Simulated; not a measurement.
## Geometry relaxation, with input and output: W$_{3}$N (part 1 of 2)

System: W$_{3}$N (slab, 4 atoms in the cell).
Method: DFT PBE, scalar-relativistic, plane waves, PAW, no spin polarisation.

The structure derives from an entry of the Crystallography Open Database. The input holds or restrains some coordinates.

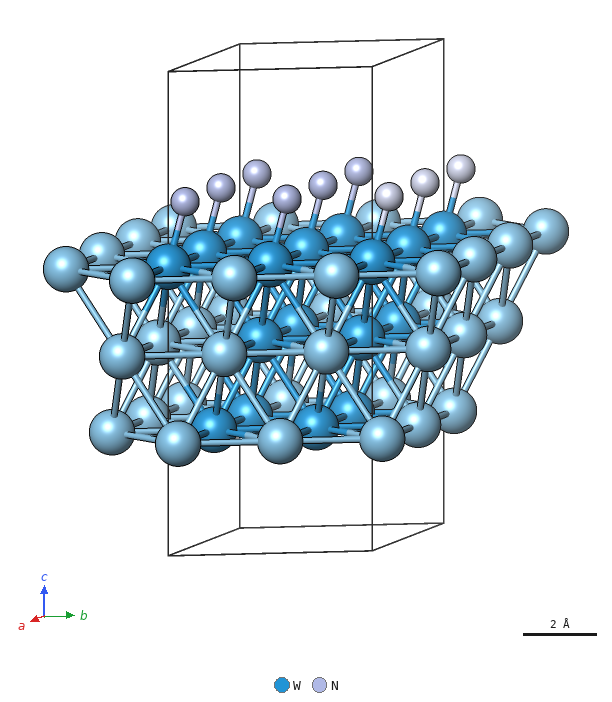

*The structure as given in the input (ball-and-stick view of the 2 × 2 repeat of the cell, with the vacuum cut short, seen slightly off an axis; neighbours outside the cell are drawn fainter).*

## Input file
```yaml
crystal:
  lattice:
    - [2.8545944802, 0.0, 0.0]
    - [-1.4272972401, 2.4721513374, 0.0]
    - [0.0, 0.0, 20.1971108389]
  atoms:
    - { symbol: W, position: [0.6666666667, 0.3333333333, 0.1980481284] }
    - { symbol: W, position: [0.3333333333, 0.6666666667, 0.3143337985] }
    - { symbol: W, position: [0.0, 0.0, 0.430611631] }
    - { symbol: "N", position: [0.0, 0.1666666667, 0.5197332887] }
basis:
  ecutwfc: 420
kpoints:
  mp_grid: { grid: [9, 9, 1] }
hamiltonian:
  xc: pbe
scf:
  occupations: { method: gaussian, width: 0.1 }
output:
  forces: true
  eigenvalues: true
relax:
  adjacent_minimum: "off"
  f_tol: 0.025
  max_steps: 16
  constraints: [{ sites: [0, 1, 2] }, { sites: [3], fix: xy }]
efield:
  axis: 3
  dipole_correction: true
  ramp_width: 0.04
```

Hardware: 1 thread of Intel Xeon @ 2.50GHz (Skylake/Cascade Lake), 64 GiB of memory available, shared host.

Launch command:
```bash
dft run input.yaml --threads 1 --pin off --max-ram 3072MiB --backend cpu --events-out ev --progress --plain --runs-dir out
```

## Output
```
Engine: dft, x86_64-unknown-linux-gnu
Pseudopotentials: kind: paw
Pseudopotential: W, paw, valence charge 14, recommended cutoff 420 eV (normal), W.paw
Pseudopotential: N, paw, valence charge 5, recommended cutoff 420 eV (normal), N.paw
Functional definition: PBE
  parameter kappa = 0.804
  parameter beta = 0.06672455060314922
  exchange = pbe_x(kappa = kappa, mu = beta*pi^2/3)
  correlation = pbe_c(beta = beta)
Crystal: 4 atoms, lattice volume = 142.531 Å³
Basis set: ecut = 420 eV, 2791 PW (Γ), exchange–correlation on 40×40×270 points (8 copies of the dense FFT grid, shifted against one another)
Bands: 29, of which v1, the nominal top of the filled ones, is band 24 counted from 1 (23 counted from 0)
Symmetry: 1 space group operations
Space group: P1 (ITA 1), of the structure as read, at distance tolerance 5.2e-5 Å
k-points: 41 of 81 (time reversal used)
Non-local potential: W, projectors of the file, l = 0: 3, l = 1: 2, l = 2: 2, l = 3: 1
Non-local potential: N, projectors of the file, l = 0: 2, l = 1: 2, l = 2: 1
PAW form: soft (Blöchl's): semilocal exchange-correlation on the pseudo side does not see the compensation charge
PAW one-centre angular grid: W, 590 points (default); XC on 64 Gauss nodes
PAW one-centre angular grid: N, 110 points (default); XC on 64 Gauss nodes
Initial density: superposition of atomic densities (neutral atoms: chi_scale 0, normalization atom), corrected by the library's trained network
Initial wavefunctions: pseudopotential atomic-orbital guess
Functional: x = pbe(κ = 0.804, μ = 0.2195149727645171), c = pbe(β = 0.06672455060314922)
SCF iter   1: F=—  HF=-31533.346545 eV  |F-HF|=—  |Δ(HF+E_count)|=         —  Δρ=9.48e-3  dr2=1.94e0  ethr=1.77e-3  p=-0.107 e·Å  D=-1.36e-1 V/Å  ΔV_dip=2.75 eV  dr2_dipole=9.49e-1  V_vac-E_F(+/−)=8.02/5.27 eV  ⟨swp⟩=7.5  Hψ=6143  notcnv=0
efield: sawtooth ramp at fractional position 0.8389 (placed from the atoms, in the widest stretch of the axis that holds none; the zero of the levels goes with the place), width 0.0400; the density the first Hamiltonian is built on has a dipole p = -0.107 e·Å; the dipole correction subtracts the counter field D = -1.36e-1 V/Å, which shifts the + side's vacuum level by +2.75 eV against the − side's; the planar-averaged density in the ramp window peaks in size at 1.1e-4 e/Å³
preconditioner: auto → LDOS  [metal: Δε(μ)=0.052 eV  Ē_g=5.223 eV  σ=0.100 eV  W_gap=0.28  n_scr=14 (ndim 8)  ℏωp=14.9 eV  f_vac=0.515  D(μ)=3.80/eV (n_scr^D=14)  β→1.0]
SCF iter   2: F=—  HF=-31533.301778 eV  |F-HF|=—  |Δ(HF+E_count)|=   4.48e-2  Δρ=4.05e-3  dr2=1.29e-1  ethr=1.77e-3  p=-0.112 e·Å  D=-1.43e-1 V/Å  ΔV_dip=2.88 eV  dr2_dipole=3.50e-2  V_vac-E_F(+/−)=7.92/5.04 eV  ⟨swp⟩=2.0  Hψ=1699  notcnv=0  defer=28
SCF iter   3: F=—  HF=-31533.294166 eV  |F-HF|=—  |Δ(HF+E_count)|=   7.61e-3  Δρ=7.58e-4  dr2=5.01e-3  ethr=2.74e-4  p=-0.115 e·Å  D=-1.46e-1 V/Å  ΔV_dip=2.94 eV  dr2_dipole=1.82e-3  V_vac-E_F(+/−)=8.03/5.09 eV  ⟨swp⟩=2.0  Hψ=1672  notcnv=0  defer=28
SCF iter   4: F=—  HF=-31533.294067 eV  |F-HF|=—  |Δ(HF+E_count)|=   9.87e-5  Δρ=2.39e-4  dr2=3.90e-4  ethr=1.07e-5  p=-0.115 e·Å  D=-1.46e-1 V/Å  ΔV_dip=2.95 eV  dr2_dipole=1.55e-4  V_vac-E_F(+/−)=8.02/5.06 eV  ⟨swp⟩=2.1  Hψ=1660  notcnv=0  defer=28
SCF iter   5: F=—  HF=-31533.294090 eV  |F-HF|=—  |Δ(HF+E_count)|=   2.28e-5  Δρ=6.86e-5  dr2=4.50e-5  ethr=8.29e-7  p=-0.115 e·Å  D=-1.47e-1 V/Å  ΔV_dip=2.96 eV  dr2_dipole=1.92e-8  V_vac-E_F(+/−)=8.01/5.05 eV  ⟨swp⟩=2.1  Hψ=1654  notcnv=0  defer=28
SCF iter   6: F=-31533.294087 eV  HF=-31533.294089 eV  |F-HF|=1.89e-6  |Δ(HF+E_count)|=   5.20e-7  Δρ=2.66e-5  dr2=3.66e-6  ethr=3.32e-8  p=-0.116 e·Å  D=-1.47e-1 V/Å  ΔV_dip=2.97 eV  dr2_dipole=4.29e-8  V_vac-E_F(+/−)=8.01/5.05 eV  ⟨swp⟩=12.0  Hψ=6336  notcnv=0
SCF 1 converged in 6 iterations: F = -31533.294087 eV  dr2 = 3.66e-6
  greatest PAW one-centre occupation: 1.000 electrons in one spin orbital (limit 2), on the W atom at site 0 (counted from 0), in its partial waves of l = 0
relax step   1: F+E_penalty+E_count = -31533.29408723 eV  Δ(F+E_penalty+E_count) = +0.000e0 eV  max|allowed force component| = 3.494e0 eV/Å  Δτ_max = 0.0000 Å  (6 SCF iters, dr2 threshold 1.56e-5 eV, accepted)
Initial density: handed on by an earlier stage of this run
Initial wavefunctions: those handed on with the density
iter 1 solved again at ethr=2.91e-3 eV; its pass at ethr=3.10e-3 eV (dr2=1.37e0 eV) is discarded
SCF iter   1: F=—  HF=-31533.606349 eV  |F-HF|=—  |Δ(HF+E_count)|=         —  Δρ=1.61e-2  dr2=1.39e0  ethr=2.91e-3  p=-0.116 e·Å  D=-1.47e-1 V/Å  ΔV_dip=2.97 eV  dr2_dipole=5.08e-1  V_vac-E_F(+/−)=8.06/5.10 eV  ⟨swp⟩=1.0  Hψ=4317  notcnv=0  defer=33
efield: sawtooth ramp at fractional position 0.8389 (handed on by an earlier solve), width 0.0400; the density the first Hamiltonian is built on has a dipole p = -0.116 e·Å; the dipole correction subtracts the counter field D = -1.47e-1 V/Å, which shifts the + side's vacuum level by +2.97 eV against the − side's; the planar-averaged density in the ramp window peaks in size at 8.0e-6 e/Å³
preconditioner: auto → LDOS  [metal: Δε(μ)=0.024 eV  Ē_g=5.421 eV  σ=0.100 eV  W_gap=0.13  n_scr=14 (ndim 8)  ℏωp=14.9 eV  f_vac=0.520  D(μ)=4.15/eV (n_scr^D=14)  β→1.0]
SCF iter   2: F=—  HF=-31533.568835 eV  |F-HF|=—  |Δ(HF+E_count)|=   3.75e-2  Δρ=7.95e-3  dr2=2.61e-1  ethr=2.91e-3  p=-0.111 e·Å  D=-1.41e-1 V/Å  ΔV_dip=2.84 eV  dr2_dipole=4.89e-2  V_vac-E_F(+/−)=7.90/5.06 eV  ⟨swp⟩=2.1  Hψ=1578  notcnv=0  defer=33
SCF iter   3: F=—  HF=-31533.554935 eV  |F-HF|=—  |Δ(HF+E_count)|=   1.39e-2  Δρ=2.91e-3  dr2=5.17e-2  ethr=5.55e-4  p=-0.113 e·Å  D=-1.43e-1 V/Å  ΔV_dip=2.89 eV  dr2_dipole=9.35e-3  V_vac-E_F(+/−)=7.96/5.07 eV  ⟨swp⟩=2.2  Hψ=2100  notcnv=0  defer=33
SCF iter   4: F=—  HF=-31533.552142 eV  |F-HF|=—  |Δ(HF+E_count)|=   2.79e-3  Δρ=8.01e-4  dr2=4.92e-3  ethr=1.10e-4  p=-0.113 e·Å  D=-1.43e-1 V/Å  ΔV_dip=2.89 eV  dr2_dipole=1.05e-3  V_vac-E_F(+/−)=7.96/5.07 eV  ⟨swp⟩=1.4  Hψ=1356  notcnv=0  defer=33
SCF iter   5: F=—  HF=-31533.551977 eV  |F-HF|=—  |Δ(HF+E_count)|=   1.65e-4  Δρ=1.37e-4  dr2=5.37e-5  ethr=1.05e-5  p=-0.113 e·Å  D=-1.43e-1 V/Å  ΔV_dip=2.89 eV  dr2_dipole=8.04e-8  V_vac-E_F(+/−)=7.96/5.08 eV  ⟨swp⟩=1.9  Hψ=1486  notcnv=0  defer=33
SCF iter   6: F=-31533.551982 eV  HF=-31533.551988 eV  |F-HF|=5.62e-6  |Δ(HF+E_count)|=   1.04e-5  Δρ=4.91e-5  dr2=7.02e-6  ethr=1.14e-7  p=-0.112 e·Å  D=-1.42e-1 V/Å  ΔV_dip=2.87 eV  dr2_dipole=1.79e-6  V_vac-E_F(+/−)=7.95/5.08 eV  ⟨swp⟩=13.7  Hψ=6247  notcnv=0
SCF 2 converged in 6 iterations: F = -31533.551982 eV  dr2 = 7.02e-6
relax step   2: F+E_penalty+E_count = -31533.55198193 eV  Δ(F+E_penalty+E_count) = -2.579e-1 eV  max|allowed force component| = 1.071e0 eV/Å  Δτ_max = 0.1068 Å  (6 SCF iters, dr2 threshold 1.00e-4 eV, accepted)
iter 1 solved again at ethr=2.98e-4 eV; its pass at ethr=3.10e-3 eV (dr2=1.40e-1 eV) is discarded
SCF iter   1: F=—  HF=-31533.575385 eV  |F-HF|=—  |Δ(HF+E_count)|=         —  Δρ=5.42e-3  dr2=1.38e-1  ethr=2.98e-4  p=-0.112 e·Å  D=-1.42e-1 V/Å  ΔV_dip=2.87 eV  dr2_dipole=4.65e-2  V_vac-E_F(+/−)=7.97/5.09 eV  ⟨swp⟩=1.0  Hψ=3549  notcnv=0  defer=34
efield: sawtooth ramp at fractional position 0.8389 (handed on by an earlier solve), width 0.0400; the density the first Hamiltonian is built on has a dipole p = -0.112 e·Å; the dipole correction subtracts the counter field D = -1.42e-1 V/Å, which shifts the + side's vacuum level by +2.87 eV against the − side's; the planar-averaged density in the ramp window peaks in size at 6.9e-6 e/Å³
preconditioner: auto → LDOS  [metal: Δε(μ)=0.022 eV  Ē_g=5.465 eV  σ=0.100 eV  W_gap=0.12  n_scr=14 (ndim 8)  ℏωp=14.9 eV  f_vac=0.522  D(μ)=4.35/eV (n_scr^D=14)  β→1.0]
SCF iter   2: F=—  HF=-31533.569223 eV  |F-HF|=—  |Δ(HF+E_count)|=   6.16e-3  Δρ=2.10e-3  dr2=1.19e-2  ethr=2.93e-4  p=-0.109 e·Å  D=-1.39e-1 V/Å  ΔV_dip=2.80 eV  dr2_dipole=1.16e-3  V_vac-E_F(+/−)=7.89/5.09 eV  ⟨swp⟩=2.0  Hψ=1719  notcnv=0  defer=34
SCF iter   3: F=—  HF=-31533.568860 eV  |F-HF|=—  |Δ(HF+E_count)|=   3.63e-4  Δρ=1.01e-3  dr2=5.80e-3  ethr=2.54e-5  p=-0.110 e·Å  D=-1.39e-1 V/Å  ΔV_dip=2.81 eV  dr2_dipole=7.68e-4  V_vac-E_F(+/−)=7.90/5.09 eV  ⟨swp⟩=2.8  Hψ=1914  notcnv=0  defer=34
SCF iter   4: F=—  HF=-31533.568483 eV  |F-HF|=—  |Δ(HF+E_count)|=   3.77e-4  Δρ=4.01e-4  dr2=9.16e-4  ethr=1.23e-5  p=-0.109 e·Å  D=-1.39e-1 V/Å  ΔV_dip=2.81 eV  dr2_dipole=1.42e-4  V_vac-E_F(+/−)=7.90/5.09 eV  ⟨swp⟩=1.5  Hψ=1230  notcnv=0  defer=34
SCF iter   5: F=-31533.568426 eV  HF=-31533.568440 eV  |F-HF|=1.36e-5  |Δ(HF+E_count)|=   4.26e-5  Δρ=6.08e-5  dr2=1.57e-5  ethr=1.53e-7  p=-0.109 e·Å  D=-1.39e-1 V/Å  ΔV_dip=2.80 eV  dr2_dipole=1.25e-6  V_vac-E_F(+/−)=7.89/5.09 eV  ⟨swp⟩=11.8  Hψ=6953  notcnv=0
SCF 3 converged in 5 iterations: F = -31533.568426 eV  dr2 = 1.57e-5
relax step   3: F+E_penalty+E_count = -31533.56842631 eV  Δ(F+E_penalty+E_count) = -1.644e-2 eV  max|allowed force component| = 2.902e-1 eV/Å  Δτ_max = 0.0398 Å  (5 SCF iters, dr2 threshold 7.17e-5 eV, accepted)
SCF iter   1: F=—  HF=-31533.569763 eV  |F-HF|=—  |Δ(HF+E_count)|=         —  Δρ=1.09e-3  dr2=4.96e-3  ethr=1.18e-4  p=-0.109 e·Å  D=-1.39e-1 V/Å  ΔV_dip=2.80 eV  dr2_dipole=1.65e-3  V_vac-E_F(+/−)=7.89/5.09 eV  ⟨swp⟩=1.1  Hψ=1850  notcnv=0
efield: sawtooth ramp at fractional position 0.8389 (handed on by an earlier solve), width 0.0400; the density the first Hamiltonian is built on has a dipole p = -0.109 e·Å; the dipole correction subtracts the counter field D = -1.39e-1 V/Å, which shifts the + side's vacuum level by +2.80 eV against the − side's; the planar-averaged density in the ramp window peaks in size at 7.2e-6 e/Å³
preconditioner: auto → LDOS  [metal: Δε(μ)=0.023 eV  Ē_g=5.433 eV  σ=0.100 eV  W_gap=0.13  n_scr=14 (ndim 8)  ℏωp=14.9 eV  f_vac=0.522  D(μ)=4.45/eV (n_scr^D=14)  β→1.0]
SCF iter   2: F=—  HF=-31533.569607 eV  |F-HF|=—  |Δ(HF+E_count)|=   1.56e-4  Δρ=4.34e-4  dr2=3.99e-4  ethr=1.06e-5  p=-0.110 e·Å  D=-1.40e-1 V/Å  ΔV_dip=2.82 eV  dr2_dipole=9.72e-6  V_vac-E_F(+/−)=7.91/5.10 eV  ⟨swp⟩=2.0  Hψ=1864  notcnv=0
SCF iter   3: F=—  HF=-31533.569599 eV  |F-HF|=—  |Δ(HF+E_count)|=   7.94e-6  Δρ=1.61e-4  dr2=1.50e-4  ethr=8.50e-7  p=-0.110 e·Å  D=-1.39e-1 V/Å  ΔV_dip=2.81 eV  dr2_dipole=2.19e-5  V_vac-E_F(+/−)=7.90/5.10 eV  ⟨swp⟩=3.6  Hψ=2285  notcnv=0
SCF iter   4: F=—  HF=-31533.569588 eV  |F-HF|=—  |Δ(HF+E_count)|=   1.06e-5  Δρ=5.96e-5  dr2=1.68e-5  ethr=3.19e-7  p=-0.109 e·Å  D=-1.39e-1 V/Å  ΔV_dip=2.81 eV  dr2_dipole=2.37e-6  V_vac-E_F(+/−)=7.90/5.10 eV  ⟨swp⟩=1.4  Hψ=1246  notcnv=0
SCF iter   5: F=-31533.569588 eV  HF=-31533.569589 eV  |F-HF|=1.21e-7  |Δ(HF+E_count)|=   1.40e-7  Δρ=1.10e-5  dr2=3.53e-7  ethr=1.31e-8  p=-0.110 e·Å  D=-1.39e-1 V/Å  ΔV_dip=2.81 eV  dr2_dipole=3.30e-9  V_vac-E_F(+/−)=7.90/5.10 eV  ⟨swp⟩=10.9  Hψ=5772  notcnv=0
SCF 4 converged in 5 iterations: F = -31533.569588 eV  dr2 = 3.53e-7
```

Timing: the PBE relaxation behind this (4 atoms in its input) took 77 s of wall time on one thread of Intel Xeon Platinum 8259CL (Skylake/Cascade Lake). The machine was shared, so the time is rough. The program was a development build.
